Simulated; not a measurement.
**Mg$_{8}$O$_{9}$: molecular dynamics (part 1 of 4)**

System: Mg$_{8}$O$_{9}$ (defect cell, 17 atoms in the cell).
Method: DFT PBE, scalar-relativistic, plane waves, PAW, PAW set soft_1, spin-polarised.

The structure derives from an entry of the Crystallography Open Database. It belongs to a series of runs on one base structure; here: dynamics from the last frame of the run before.

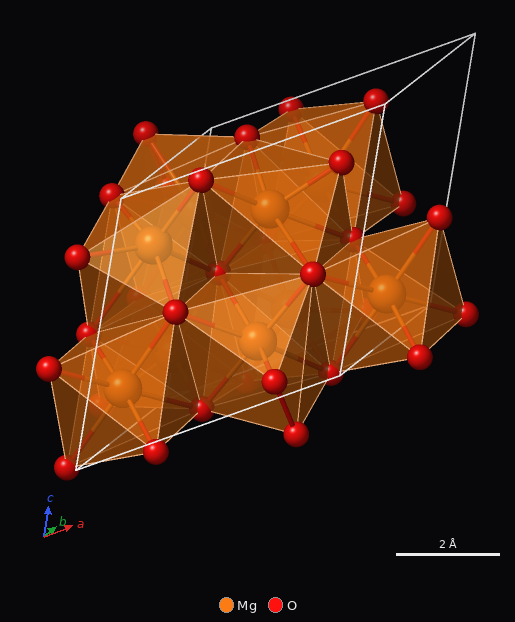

*The starting structure (polyhedral view of the cell of the calculation, seen slightly off an axis; polyhedra are completed across the faces of the cell). An atom can appear more than once, as a periodic image.*

## Input
```yaml
accuracy: low
crystal:
  lattice:
    - [0.0, 3.899, 3.899]
    - [3.899, 0.0, 3.899]
    - [3.899, 3.899, 0.0]
  atoms:
    - { symbol: Mg, position: [0.02179207, -0.08520546, 0.18634623] }
    - { symbol: O, position: [0.22781386, 0.21499867, 0.44676936] }
    - { symbol: Mg, position: [0.00915763, -0.05056021, 0.70244559] }
    - { symbol: O, position: [0.24573735, 0.20326002, 0.92955995] }
    - { symbol: Mg, position: [-0.00062531, 0.42647446, 0.19018039] }
    - { symbol: O, position: [0.21359889, 0.72143853, 0.46374569] }
    - { symbol: Mg, position: [0.01669148, 0.45551974, 0.70506691] }
    - { symbol: O, position: [0.25785655, 0.66056924, 0.96409761] }
    - { symbol: Mg, position: [0.46976292, -0.09818236, 0.19454123] }
    - { symbol: O, position: [0.76964485, 0.17141321, 0.4089832] }
    - { symbol: Mg, position: [0.50438608, -0.06607962, 0.64023478] }
    - { symbol: O, position: [0.77016398, 0.29589335, 0.78727624] }
    - { symbol: Mg, position: [0.51604337, 0.40921936, 0.18929936] }
    - { symbol: O, position: [0.74826832, 0.67508727, 0.41238019] }
    - { symbol: Mg, position: [0.46281002, 0.45570534, 0.68210542] }
    - { symbol: O, position: [0.74615897, 0.68306725, 0.92078835] }
    - { symbol: O, position: [0.72107508, 0.06255064, 0.05877006], spin: 1.0 }
magnetization:
  spin_polarized: true
basis:
  ecutwfc: 420.0
kpoints:
  mp_grid: { grid: [2, 2, 2] }
hamiltonian:
  xc: pbe
  pseudopotentials: { kind: paw, paw: { folder: soft_1 } }
scf:
  occupations: { method: fermi_dirac, width: 0.05 }
  lower_state_search: "off"
md:
  timestep: 1.5
  n_steps: 160
  ensemble: nve
  temperature: 2100.0
  initial_velocities: maxwell_boltzmann
  seed: 957843
```

Command:
```bash
dft run input.yaml --threads 1 --pin off --max-ram 3072MiB --backend cpu --events-out ev --progress --plain --runs-dir out
```

## What the program printed
```
Warning: md: disabling space-group detection — thermal motion breaks the input geometry's symmetry, so no spatial operation reduces the k-mesh or symmetrises the density; time reversal is kept, so that k and −k are solved as one point where they differ and the mesh holds both, and exact exchange and, on two spinor components, a DFT+U term hold to it where the run has them: on two components no moment then forms, and a state that bears one, which a typed moment (crystal.atoms[].spin; refused beside efield: under a hybrid functional) reaches, can lie lower, under hf by electronvolts; crystal.symmetry.detect: false (a key that needs symmetry detection or time reversal refuses this as the deck is read) with time_reversal: false beside it drops time reversal too
Engine: dft, aarch64-unknown-linux-gnu
Pseudopotentials: kind: paw
Pseudopotential: Mg, paw, valence charge 10, recommended cutoff 420 eV (normal), [file]
Pseudopotential: O, paw, valence charge 6, recommended cutoff 420 eV (normal), [file]
Functional definition: PBE
  parameter kappa = 0.804
  parameter beta = 0.06672455060314922
  exchange = pbe_x(kappa = kappa, mu = beta*pi^2/3)
  correlation = pbe_c(beta = beta)
Crystal: 17 atoms, lattice volume = 118.547 Å³
Basis set: ecut = 420 eV, 2277 PW (Γ), exchange–correlation on 80×80×80 points (8 copies of the dense FFT grid, shifted against one another)
Bands: 85, of which v1, the nominal top of the filled ones, is band 67 counted from 1 (66 counted from 0)
Symmetry: 1 space group operations
k-points: 8
Non-local potential: Mg, projectors of the file, l = 0: 3, l = 1: 2, l = 2: 1
Non-local potential: O, projectors of the file, l = 0: 2, l = 1: 2, l = 2: 1
PAW form: soft (Blöchl's): semilocal exchange-correlation on the pseudo side does not see the compensation charge
PAW one-centre angular grid: Mg, 110 points (default); XC on 64 Gauss nodes
PAW one-centre angular grid: O, 110 points (default); XC on 64 Gauss nodes
Initial density: superposition of atomic densities (chi_scale 0.1, normalization cell, long waves kept (reshape's long-wave potential 0.06 eV rms))
Starting moments: Σ|m| = 1 μB on 1 of 17 sites
Initial wavefunctions: pseudopotential atomic-orbital guess
Functional: x = pbe(κ = 0.804, μ = 0.2195149727645171), c = pbe(β = 0.06672455060314922)
SCF iter   1: F=—  HF=-20503.729816 eV  |F-HF|=—  |Δ(HF+E_count)|=         —  Δρ=6.52e-2 (↑6.52e-2 ↓6.10e-2)  dr2=1.12e1  dr2_m=6.82e-1  M=0.000 μB ∫|m|=0.209 μB  β_m=0.30  ethr=3.10e-3  ⟨swp⟩=6.1  Hψ=5822  notcnv=0  defer=27
preconditioner: auto → Resta (q_TF=auto, 2.785 Å⁻¹)  ε∞=3.3  [insulator: Δε(μ)=3.852 eV  Ē_g=18.653 eV  σ=0.050 eV  W_gap=1.00  n_scr=50 (ndim 8)  ℏωp=28.5 eV  f_vac=0.000  D(μ)=0.00/eV (n_scr^D=0)  ε∞_Penn≈3.3]
spin=Collinear: Resta preconditioning applied to the charge; magnetization (m = ρ↑ − ρ↓) channel mixes plain (no charge-response kernel on spin).
SCF iter   2: F=—  HF=-20501.977983 eV  |F-HF|=—  |Δ(HF+E_count)|=    1.75e0  Δρ=4.28e-2 (↑4.28e-2 ↓4.18e-2)  dr2=4.62e0  dr2_m=3.75e-1  M=0.000 μB ∫|m|=0.160 μB  β_m=0.30  ethr=3.10e-3  ⟨swp⟩=3.0  Hψ=2363  notcnv=0  defer=182
SCF iter   3: F=—  HF=-20501.305028 eV  |F-HF|=—  |Δ(HF+E_count)|=   6.73e-1  Δρ=2.10e-2 (↑1.79e-2 ↓2.10e-2)  dr2=4.58e-1  dr2_m=2.02e-1  M=0.000 μB ∫|m|=0.126 μB  β_m=0.30  ethr=3.10e-3  ⟨swp⟩=3.1  Hψ=2350  notcnv=0  defer=185
SCF iter   4: F=—  HF=-20501.392599 eV  |F-HF|=—  |Δ(HF+E_count)|=   8.76e-2  Δρ=1.08e-2 (↑1.08e-2 ↓1.08e-2)  dr2=3.43e-2  dr2_m=1.11e-1  M=0.000 μB ∫|m|=0.098 μB  β_m=0.30  ethr=3.42e-4  ⟨swp⟩=2.1  Hψ=2229  notcnv=0  defer=188
SCF iter   5: F=—  HF=-20501.409080 eV  |F-HF|=—  |Δ(HF+E_count)|=   1.65e-2  Δρ=8.03e-3 (↑8.03e-3 ↓7.79e-3)  dr2=1.38e-2  dr2_m=6.17e-2  M=0.000 μB ∫|m|=0.076 μB  β_m=0.30  ethr=2.56e-5  ⟨swp⟩=2.0  Hψ=2115  notcnv=0  defer=188
SCF iter   6: F=—  HF=-20501.420668 eV  |F-HF|=—  |Δ(HF+E_count)|=   1.16e-2  Δρ=5.74e-3 (↑5.74e-3 ↓5.62e-3)  dr2=8.04e-4  dr2_m=3.46e-2  M=0.000 μB ∫|m|=0.060 μB  β_m=0.30  ethr=1.03e-5  ⟨swp⟩=2.0  Hψ=2344  notcnv=0  defer=188
SCF iter   7: F=—  HF=-20501.427143 eV  |F-HF|=—  |Δ(HF+E_count)|=   6.47e-3  Δρ=4.27e-3 (↑4.23e-3 ↓4.27e-3)  dr2=1.42e-4  dr2_m=1.96e-2  M=0.000 μB ∫|m|=0.048 μB  β_m=0.30  ethr=6.00e-7  ⟨swp⟩=2.9  Hψ=2597  notcnv=0  defer=188
Mixer restart at iter 7: flushing history
spin-set hold released at iteration 7 (site moments contracting): the magnetisation degrees of freedom join the quasi-Newton model from the next iteration; the mixer history was flushed
SCF iter   8: F=—  HF=-20501.430536 eV  |F-HF|=—  |Δ(HF+E_count)|=   3.39e-3  Δρ=3.22e-3 (↑3.19e-3 ↓3.22e-3)  dr2=7.45e-5  dr2_m=1.11e-2  M=0.000 μB ∫|m|=0.038 μB  β_m=0.65  ethr=1.06e-7  ⟨swp⟩=3.4  Hψ=2786  notcnv=0  defer=188
SCF iter   9: F=—  HF=-20501.435112 eV  |F-HF|=—  |Δ(HF+E_count)|=   4.58e-3  Δρ=2.59e-4 (↑2.59e-4 ↓2.52e-4)  dr2=2.32e-6  dr2_m=7.00e-5  M=0.000 μB ∫|m|=0.005 μB  β_m=0.82  ethr=5.56e-8  ⟨swp⟩=3.0  Hψ=2845  notcnv=0  defer=188
SCF iter  10: F=—  HF=-20501.435157 eV  |F-HF|=—  |Δ(HF+E_count)|=   4.49e-5  Δρ=8.07e-5 (↑6.42e-5 ↓8.07e-5)  dr2=1.62e-6  dr2_m=5.20e-6  M=0.000 μB ∫|m|=0.001 μB  β_m=0.91  ethr=1.73e-9  ⟨swp⟩=3.0  Hψ=2705  notcnv=0  defer=188
SCF iter  11: F=—  HF=-20501.435161 eV  |F-HF|=—  |Δ(HF+E_count)|=   4.14e-6  Δρ=3.14e-5 (↑3.14e-5 ↓2.54e-5)  dr2=2.29e-6  dr2_m=5.63e-8  M=0.000 μB ∫|m|=0.000 μB  β_m=0.74  ethr=1.21e-9  ⟨swp⟩=3.2  Hψ=2627  notcnv=0  defer=188
iter 12 did not close the SCF: its close was put off for a magnetic moment that had not settled (scf_convergence_deferred on its scf_iter line)
SCF iter  12: F=-20501.435160 eV  HF=-20501.435160 eV  |F-HF|=9.10e-9  |Δ(HF+E_count)|=   6.14e-7  Δρ=5.39e-6 (↑4.18e-6 ↓5.39e-6)  dr2=2.70e-8  dr2_m=1.62e-8  M=0.000 μB ∫|m|=0.000 μB  β_m=0.78  ethr=7.46e-11  ⟨swp⟩=3.0  Hψ=4726  notcnv=0
iter 13 did not close the SCF: its close was put off for a magnetic moment that had not settled (scf_convergence_deferred on its scf_iter line)
SCF iter  13: F=-20501.435160 eV  HF=-20501.435160 eV  |F-HF|=4.56e-9  |Δ(HF+E_count)|=   1.06e-8  Δρ=2.29e-6 (↑2.29e-6 ↓1.96e-6)  dr2=7.56e-9  dr2_m=2.41e-9  M=0.000 μB ∫|m|=0.000 μB  β_m=0.76  ethr=2.01e-11  ⟨swp⟩=2.0  Hψ=3950  notcnv=0
SCF iter  14: F=-20501.435160 eV  HF=-20501.435160 eV  |F-HF|=2.55e-11  |Δ(HF+E_count)|=  5.17e-10  Δρ=4.31e-7 (↑4.31e-7 ↓2.26e-7)  dr2=1.02e-10  dr2_m=8.66e-11  M=0.000 μB ∫|m|=0.000 μB  ethr=5.64e-12  ⟨swp⟩=2.0  Hψ=3170  notcnv=0
WARN: the starting moments were not kept: the SCF closed with an absolute magnetisation of 5.7e-6 μB, where they sum to 1 μB in size (1 site). That is at most 0.1 of that sum. Measured as dr2_m measures the in/out step, that magnetisation stands 9.7e-12 eV from none, at or under the dr2_threshold of 1.0e-7 eV: it is no larger than a step whose dr2_m would equal this threshold. The system may hold no moment; this SCF shows only that its start led to no more than that. To try another start: raise the starting moments (crystal.atoms[].spin, magnetization.per_species, magnetization.initial_magnetization, or on a non-collinear deck that types none of these the spinor_matrix: blocks that start its atoms; where the total moment is fixed, keep their sum and leave initial_magnetization as it is; typed ones take the place of any that the run laid by itself, positive ones on a crystal's lanthanoids without a Hubbard term where scf.initial_density.shell_occupations: [] is typed) or, if the notice of its spin-set hold's release reads "site moments contracting" or "site moments show no strong build", lengthen the hold (scf.mixing.spin_hold: { on: { confirm: 4 } }). Each may lead to a state that holds a moment. A second SCF, from the converged charge density, with the starting moments and any scf.initial_density.shell_occupations laid on it anew, would have followed, and was not run: the deck does not ask for one (magnetization.retry_lost_moments is false, the default). To let it run, set magnetization.retry_lost_moments: true and run the deck again, where that key's refused combinations let it; where memory then withholds it, that run's warning says so.
SCF 1 converged in 14 iterations: F = -20501.435160 eV  dr2 = 1.02e-10
  greatest PAW one-centre occupation: 1.001 electrons in one spin orbital (limit 2), on the Mg atom at site 6 (counted from 0), in its partial waves of l = 1
md step     0: t =     0.00 fs  T =  2100.0 K  F+E_penalty+E_count = -20501.43516038 eV  E_kin = 4.343136 eV  conserved = -20497.09202442 eV  (14 SCF iters)
Initial density: handed on by an earlier stage of this run
Starting moments: Σ|m| = 1 μB on 1 of 17 sites; this step starts from the density that it was given
Initial wavefunctions: those handed on with the density
iter 1 solved again at ethr=4.56e-5 eV; its pass at ethr=3.10e-3 eV (dr2=6.12e-2 eV) is discarded
SCF iter   1: F=—  HF=-20501.263952 eV  |F-HF|=—  |Δ(HF+E_count)|=         —  Δρ=5.68e-3 (↑5.18e-3 ↓5.68e-3)  dr2=6.07e-2  dr2_m=5.58e-3  M=0.000 μB ∫|m|=0.011 μB  β_m=0.30  ethr=4.56e-5  ⟨swp⟩=2.2  Hψ=5105  notcnv=0
preconditioner: auto → Resta (q_TF=auto, 2.785 Å⁻¹)  ε∞=3.3  [insulator: Δε(μ)=5.132 eV  Ē_g=18.638 eV  σ=0.050 eV  W_gap=1.00  n_scr=50 (ndim 8)  ℏωp=28.5 eV  f_vac=0.000  D(μ)=0.00/eV (n_scr^D=0)  ε∞_Penn≈3.3]
spin=Collinear: Resta preconditioning applied to the charge; magnetization (m = ρ↑ − ρ↓) channel mixes plain (no charge-response kernel on spin).
SCF iter   2: F=—  HF=-20501.255799 eV  |F-HF|=—  |Δ(HF+E_count)|=   8.15e-3  Δρ=3.76e-3 (↑3.40e-3 ↓3.76e-3)  dr2=2.26e-2  dr2_m=3.00e-3  M=0.000 μB ∫|m|=0.008 μB  β_m=0.52  ethr=4.53e-5  ⟨swp⟩=2.0  Hψ=1737  notcnv=0
SCF iter   3: F=—  HF=-20501.252594 eV  |F-HF|=—  |Δ(HF+E_count)|=   3.20e-3  Δρ=1.05e-3 (↑9.71e-4 ↓1.05e-3)  dr2=2.05e-3  dr2_m=2.76e-4  M=0.000 μB ∫|m|=0.003 μB  β_m=0.57  ethr=1.69e-5  ⟨swp⟩=2.0  Hψ=2205  notcnv=0
SCF iter   4: F=—  HF=-20501.252468 eV  |F-HF|=—  |Δ(HF+E_count)|=   1.26e-4  Δρ=1.87e-4 (↑1.87e-4 ↓1.72e-4)  dr2=6.63e-5  dr2_m=2.52e-6  M=0.000 μB ∫|m|=0.000 μB  β_m=0.74  ethr=1.53e-6  ⟨swp⟩=2.0  Hψ=2110  notcnv=0
SCF iter   5: F=—  HF=-20501.252484 eV  |F-HF|=—  |Δ(HF+E_count)|=   1.61e-5  Δρ=5.62e-5 (↑5.56e-5 ↓5.62e-5)  dr2=8.43e-6  dr2_m=5.43e-8  M=0.000 μB ∫|m|=0.000 μB  β_m=0.70  ethr=4.95e-8  ⟨swp⟩=2.0  Hψ=2165  notcnv=0
[...]
the starting moments were not kept: the SCF closed with an absolute magnetisation of 2.1e-6 μB, where they sum to 1 μB in size (1 site). That is at most 0.1 of that sum. Measured as dr2_m measures the in/out step, that magnetisation stands 2.8e-12 eV from none, at or under the dr2_threshold of 1.0e-7 eV: it is no larger than a step whose dr2_m would equal this threshold.
md step     1: t =     1.50 fs  T =  2013.6 K  F+E_penalty+E_count = -20501.25248459 eV  E_kin = 4.164387 eV  conserved = -20497.08809733 eV  (8 SCF iters)
[... from here on the SCF iterations and repeated set-up lines of each step are left out, up to the last step ...]
md step     2: t =     3.00 fs  T =  1869.2 K  F+E_penalty+E_count = -20500.94884307 eV  E_kin = 3.865890 eV  conserved = -20497.08295259 eV  (8 SCF iters)
md step     3: t =     4.50 fs  T =  1704.0 K  F+E_penalty+E_count = -20500.60276595 eV  E_kin = 3.524213 eV  conserved = -20497.07855273 eV  (8 SCF iters)
md step     4: t =     6.00 fs  T =  1551.2 K  F+E_penalty+E_count = -20500.28377494 eV  E_kin = 3.208109 eV  conserved = -20497.07566567 eV  (8 SCF iters)
md step     5: t =     7.50 fs  T =  1434.1 K  F+E_penalty+E_count = -20500.03990355 eV  E_kin = 2.966006 eV  conserved = -20497.07389790 eV  (8 SCF iters)
md step     6: t =     9.00 fs  T =  1367.7 K  F+E_penalty+E_count = -20499.90154817 eV  E_kin = 2.828619 eV  conserved = -20497.07292876 eV  (8 SCF iters)
md step     7: t =    10.50 fs  T =  1359.4 K  F+E_penalty+E_count = -20499.88481310 eV  E_kin = 2.811487 eV  conserved = -20497.07332615 eV  (8 SCF iters)
md step     8: t =    12.00 fs  T =  1405.9 K  F+E_penalty+E_count = -20499.98343114 eV  E_kin = 2.907696 eV  conserved = -20497.07573506 eV  (8 SCF iters)
md step     9: t =    13.50 fs  T =  1489.7 K  F+E_penalty+E_count = -20500.16043812 eV  E_kin = 3.080849 eV  conserved = -20497.07958877 eV  (7 SCF iters)
md step    10: t =    15.00 fs  T =  1582.9 K  F+E_penalty+E_count = -20500.35708792 eV  E_kin = 3.273760 eV  conserved = -20497.08332804 eV  (8 SCF iters)
md step    11: t =    16.50 fs  T =  1658.7 K  F+E_penalty+E_count = -20500.51627944 eV  E_kin = 3.430531 eV  conserved = -20497.08574819 eV  (8 SCF iters)
md step    12: t =    18.00 fs  T =  1699.6 K  F+E_penalty+E_count = -20500.60172788 eV  E_kin = 3.515140 eV  conserved = -20497.08658786 eV  (8 SCF iters)
md step    13: t =    19.50 fs  T =  1700.8 K  F+E_penalty+E_count = -20500.60345955 eV  E_kin = 3.517477 eV  conserved = -20497.08598284 eV  (8 SCF iters)
md step    14: t =    21.00 fs  T =  1669.2 K  F+E_penalty+E_count = -20500.53614207 eV  E_kin = 3.452238 eV  conserved = -20497.08390449 eV  (8 SCF iters)
md step    15: t =    22.50 fs  T =  1623.4 K  F+E_penalty+E_count = -20500.43783587 eV  E_kin = 3.357378 eV  conserved = -20497.08045749 eV  (8 SCF iters)
md step    16: t =    24.00 fs  T =  1590.3 K  F+E_penalty+E_count = -20500.36564556 eV  E_kin = 3.288981 eV  conserved = -20497.07666477 eV  (8 SCF iters)
md step    17: t =    25.50 fs  T =  1597.6 K  F+E_penalty+E_count = -20500.37853539 eV  E_kin = 3.304028 eV  conserved = -20497.07450788 eV  (8 SCF iters)
md step    18: t =    27.00 fs  T =  1659.6 K  F+E_penalty+E_count = -20500.50790852 eV  E_kin = 3.432263 eV  conserved = -20497.07564594 eV  (8 SCF iters)
md step    19: t =    28.50 fs  T =  1766.9 K  F+E_penalty+E_count = -20500.73418687 eV  E_kin = 3.654268 eV  conserved = -20497.07991888 eV  (8 SCF iters)
md step    20: t =    30.00 fs  T =  1888.2 K  F+E_penalty+E_count = -20500.99027247 eV  E_kin = 3.905139 eV  conserved = -20497.08513397 eV  (7 SCF iters)
md step    21: t =    31.50 fs  T =  1985.6 K  F+E_penalty+E_count = -20501.19487706 eV  E_kin = 4.106565 eV  conserved = -20497.08831250 eV  (7 SCF iters)
md step    22: t =    33.00 fs  T =  2035.4 K  F+E_penalty+E_count = -20501.29725446 eV  E_kin = 4.209595 eV  conserved = -20497.08765982 eV  (7 SCF iters)
md step    23: t =    34.50 fs  T =  2040.0 K  F+E_penalty+E_count = -20501.30330066 eV  E_kin = 4.219003 eV  conserved = -20497.08429756 eV  (7 SCF iters)
md step    24: t =    36.00 fs  T =  2019.5 K  F+E_penalty+E_count = -20501.25831781 eV  E_kin = 4.176552 eV  conserved = -20497.08176601 eV  (7 SCF iters)
md step    25: t =    37.50 fs  T =  1989.1 K  F+E_penalty+E_count = -20501.19621450 eV  E_kin = 4.113814 eV  conserved = -20497.08240082 eV  (7 SCF iters)
md step    26: t =    39.00 fs  T =  1944.6 K  F+E_penalty+E_count = -20501.10657436 eV  E_kin = 4.021748 eV  conserved = -20497.08482626 eV  (7 SCF iters)
md step    27: t =    40.50 fs  T =  1870.1 K  F+E_penalty+E_count = -20500.95382623 eV  E_kin = 3.867687 eV  conserved = -20497.08613908 eV  (8 SCF iters)
md step    28: t =    42.00 fs  T =  1757.5 K  F+E_penalty+E_count = -20500.71967763 eV  E_kin = 3.634737 eV  conserved = -20497.08494106 eV  (8 SCF iters)
md step    29: t =    43.50 fs  T =  1616.9 K  F+E_penalty+E_count = -20500.42550534 eV  E_kin = 3.343912 eV  conserved = -20497.08159382 eV  (8 SCF iters)
md step    30: t =    45.00 fs  T =  1474.9 K  F+E_penalty+E_count = -20500.12757600 eV  E_kin = 3.050369 eV  conserved = -20497.07720693 eV  (8 SCF iters)
md step    31: t =    46.50 fs  T =  1366.1 K  F+E_penalty+E_count = -20499.89853517 eV  E_kin = 2.825331 eV  conserved = -20497.07320415 eV  (7 SCF iters)
md step    32: t =    48.00 fs  T =  1320.9 K  F+E_penalty+E_count = -20499.80314725 eV  E_kin = 2.731853 eV  conserved = -20497.07129392 eV  (7 SCF iters)
md step    33: t =    49.50 fs  T =  1353.1 K  F+E_penalty+E_count = -20499.87125346 eV  E_kin = 2.798383 eV  conserved = -20497.07287073 eV  (8 SCF iters)
md step    34: t =    51.00 fs  T =  1450.7 K  F+E_penalty+E_count = -20500.07789460 eV  E_kin = 3.000185 eV  conserved = -20497.07770932 eV  (8 SCF iters)
md step    35: t =    52.50 fs  T =  1578.4 K  F+E_penalty+E_count = -20500.34798940 eV  E_kin = 3.264437 eV  conserved = -20497.08355229 eV  (8 SCF iters)
md step    36: t =    54.00 fs  T =  1693.4 K  F+E_penalty+E_count = -20500.58990797 eV  E_kin = 3.502273 eV  conserved = -20497.08763476 eV  (8 SCF iters)
md step    37: t =    55.50 fs  T =  1764.0 K  F+E_penalty+E_count = -20500.73672258 eV  E_kin = 3.648217 eV  conserved = -20497.08850516 eV  (8 SCF iters)
md step    38: t =    57.00 fs  T =  1780.7 K  F+E_penalty+E_count = -20500.76932193 eV  E_kin = 3.682858 eV  conserved = -20497.08646418 eV  (8 SCF iters)
md step    39: t =    58.50 fs  T =  1755.5 K  F+E_penalty+E_count = -20500.71358545 eV  E_kin = 3.630593 eV  conserved = -20497.08299222 eV  (8 SCF iters)
md step    40: t =    60.00 fs  T =  1711.2 K  F+E_penalty+E_count = -20500.61888998 eV  E_kin = 3.538948 eV  conserved = -20497.07994193 eV  (7 SCF iters)
md step    41: t =    61.50 fs  T =  1669.0 K  F+E_penalty+E_count = -20500.53027160 eV  E_kin = 3.451686 eV  conserved = -20497.07858608 eV  (7 SCF iters)
md step    42: t =    63.00 fs  T =  1639.2 K  F+E_penalty+E_count = -20500.46895399 eV  E_kin = 3.390074 eV  conserved = -20497.07888017 eV  (7 SCF iters)
md step    43: t =    64.50 fs  T =  1620.9 K  F+E_penalty+E_count = -20500.43204231 eV  E_kin = 3.352306 eV  conserved = -20497.07973674 eV  (7 SCF iters)
md step    44: t =    66.00 fs  T =  1608.9 K  F+E_penalty+E_count = -20500.40761709 eV  E_kin = 3.327493 eV  conserved = -20497.08012420 eV  (8 SCF iters)
```

Cost: the PBE dynamics run behind this (17 atoms in its input) took 25 min of wall time on one thread of Arm Neoverse V1, with a peak memory of 0.47 GiB. The host was shared, so the time is rough. The program was a development build.
